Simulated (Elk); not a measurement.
# MnS (Browneite): one coupling from two orders, and a test

Can a spin model with one coupling foretell the energy of a further order of MnS (Browneite)?

Method: PBE with U = 4.00 eV on Mn d; all-electron APW+lo, Dirac cores, scalar-relativistic bands, in Elk 11.2.3 (patched build).

**1. The starting structure**

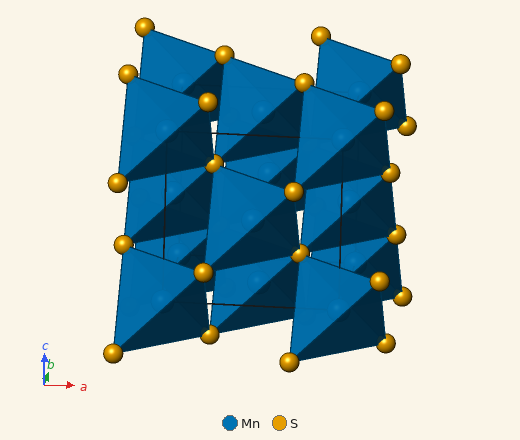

The cell as given, slightly off an axis (manganese blue, sulfur orange). This picture shows the conventional cell, with its axes. Some periodic images of atoms are drawn too.

**2. The parallel order**

All energies count from this run. A Hubbard U of customary size acts on the open shell; it was not fitted to this crystal.

Moments are seeded by fields in the spheres (the last three columns under atoms), set against the wanted direction and reduced each loop.

elk.in reads:

```
tasks
  0
  33
  73

xctype
  20

rgkmax
  7.0

nempty
  12

swidth
  0.001837

reducebf
  0.6

epsengy
  1e-05

maxscl
  100

lmaxi
  3

lmaxo
  10

lmaxapw
  10

spinpol
  .true.

sppath
  './'

avec
  0.00000000000 5.29123314895 5.29123314895
  5.29123314895 0.00000000000 5.29123314895
  5.29123314895 5.29123314895 0.00000000000

atoms
  2
  'Mn.in'
  1
  0.0000000000 0.0000000000 0.0000000000   0.000000 0.000000 -0.450000
  'S.in'
  1
  0.2500000000 0.2500000000 0.2500000000   0.000000 0.000000 0.000000

ngridk
  8 8 8

dft+u
  1 1
  1 2 0.146997 0.000000

plot3d
  0 0 0
  1 0 0
  0 1 0
  0 0 1
  20 20 20
```

Started as:

```
$ OMP_NUM_THREADS=4 elk
```

Numbers of over 12 decimals in the logs are rounded to 6 here.

The program printed:

```text
┌─────────────────────────┐
│ Elk code version 11.2.3 │
└─────────────────────────┘

All units are atomic (Hartree, Bohr, etc.)

┌─────────────────────────────────────────────────┐
│ Ground-state run starting from atomic densities │
└─────────────────────────────────────────────────┘

Lattice vectors :
   0.000000000       5.291233149       5.291233149
   5.291233149       0.000000000       5.291233149
   5.291233149       5.291233149       0.000000000

Species : 1 (Mn)
 muffin-tin radius :    2.364700343
[...]
total in muffin-tins        :    38.03146359
 total calculated charge     :    40.99989321
 total charge                :    41.00000000
 error                       :   0.1067859156E-03

Moments :
 interstitial                :   0.3735204159
 muffin-tins
  species : 1 (Mn)
   atom 1                    :    4.568057855
  species : 2 (S)
   atom 1                    :   0.5841944016E-01
 total in muffin-tins        :    4.626477295
 total moment                :    4.999997711

┌──────────────────────────────┐
│ Self-consistent loop stopped │
└──────────────────────────────┘

Wrote STATE.OUT

[key lines of the parts left out:]
total energy                :     -1557.8400201182
```

Elapsed: 73 s, on 4 threads of AMD EPYC 7R43, shared host; peak memory 0.31 GiB.

Spin moment in the muffin-tin sphere by atom:

```csv
atom,spin moment in the muffin-tin sphere (μB)
Mn1,4.57
S2,0.06
```

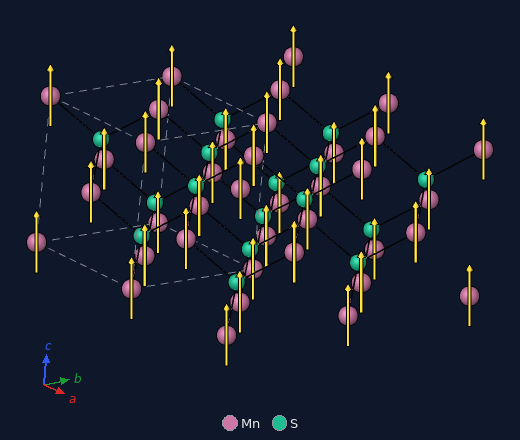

Spin moment in the muffin-tin sphere as arrows, the longest 4.57 μB. Up and down stand for the sign. Arrows give size and sign along the axis of quantisation, drawn up and down the page. Bonds to atoms that aren't drawn are left out. 2×2×1 conventional cells are drawn. Some periodic images of atoms are drawn too.

This step gave:

- density of states at the Fermi level: 3.71e-6 states/eV/cell
- moment between the spheres: 0.3735 μB
- magnetization: 5.000 μB
- final state: ferromagnetic

After 21 cycles the largest moment stands at 4.57 μB.

**3. The orders used for the fit**

The other orders were run with the same settings, on meshes that hold the same points. Free energies (smearing 0.05 eV, its entropy term included) are divided by the number of Mn atoms; q is in fractions of the reciprocal vectors of the first run's cell.

```csv
order,atoms,mesh,free energy (eV),eV per Mn,largest moment (μB)
F +,2,8×8×8,-42390.9865,-42390.9865,4.57
"AF q=(0,1/2,1/2) +-",4,8×4×8,-84782.1867,-42391.0934,4.48
```

**4. Counting neighbours**

With E = −Σ J e_i·e_j over ordered pairs of unit vectors, turning a neighbour from parallel to opposed costs 2J a Mn atom. So an order lies 2 Σ n J over the parallel one, n being the opposed neighbours in each shell.

```csv
shell,distance (Å),neighbours,"opposed in AF q=(0,1/2,1/2) +-","opposed in AF q=(0,0,1/2) +-"
J1,3.96,12,8,6
J2,5.60,6,0,6
```

Only J1 is kept.

**5. Solving**

```
2 × 8 × J1 = -106.87 meV    (AF q=(0,1/2,1/2) +-)
J1 = -6.68 meV
```

**6. The test**

The couplings now give the orders that were left out:

```
2 × 6 × (-6.68) = -80.16 meV    (AF q=(0,0,1/2) +-)
```

The runs themselves:

```csv
order,atoms,mesh,free energy (eV),eV per Mn,largest moment (μB),over the parallel order (meV),foretold (meV)
"AF q=(0,0,1/2) +-",4,8×8×4,-84782.1378,-42391.0689,4.50,-82.42,-80.16
```

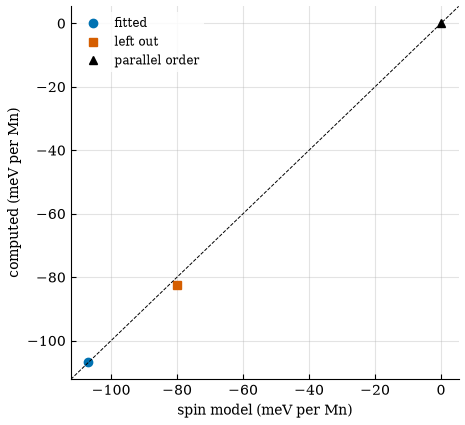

Computed energies of the orders against the model; the dashed line marks agreement.

**7. What came out**

```
J1 (Mn–Mn at 3.96 Å)                : -6.68 meV
largest miss on the orders left out : 2.3 meV
```

In words: The model misses the order left out by 2.3 meV, 2.1 % of the span of the orders, so it holds on this test. The first dropped shell that the test feels is J2 at 5.60 Å. The site moments spread by 2.0 % over the orders. The couplings are effective ones: further shells with opposed neighbours are folded into them or show in the miss. No mean-field temperature is given: it needs a model that holds, an unfrustrated order and couplings in all three dimensions.

[Logs and program files are shortened in this print: banners, set-up blocks, solver, clock and traceback lines can be left out without a mark of their own.]

[Logs are printed without paths, hosts, clocks, repeated set-up lines and the standing remarks that a program may print on its own settings, such as how far it seeks lower states.]

[Hosts, paths, dates, database ids (printed as entryN), source tags and the programs' standing remarks are cut or masked in the printed files.]

[Where a cell is said to come from a database of computed structures, the database is the Materials Project.]
